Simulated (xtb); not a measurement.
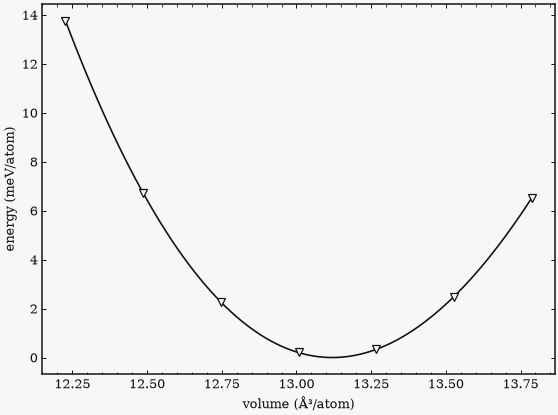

The figure shows the energy against volume for SnF₄, space group I4/mmm (No. 139).

Structure:
```
Sn F
1.0
    -2.02500    2.02500    3.96500
     2.02500   -2.02500    3.96500
     2.02500    2.02500   -3.96500
Sn F
1 4
Direct
  0.00000 0.00000 0.00000
  0.00000 0.50000 0.50000
  0.50000 0.00000 0.50000
  0.76300 0.76300 0.00000
  0.23700 0.23700 0.00000
```

Calculation (xtb 6.7.1): interatomic potential or force field; energies at scaled volumes of the given cell, shape and fractions fixed, counted from the fit's minimum, third-order Birch-Murnaghan fit.

- method: GFN-FF
- potentials: GFN FF

**How stiff is the solid, and where is its volume at rest?**

A third-order Birch–Murnaghan fit gives V0 = 13.12 Å³/atom, B0 = 65.9 GPa and B′ = 3.1.

Limits of the calculation: periodic GFN-FF energy per atom depends on the supercell; shape and atomic fractions are frozen while scaling, which makes layered, chain and framework solids too stiff.

Timing: the xtb run behind this took 0.58 s of wall time on one thread of Arm Neoverse N1. Launch command: `xtb POSCAR --gfnff --grad`. The host was shared, so the time is rough.
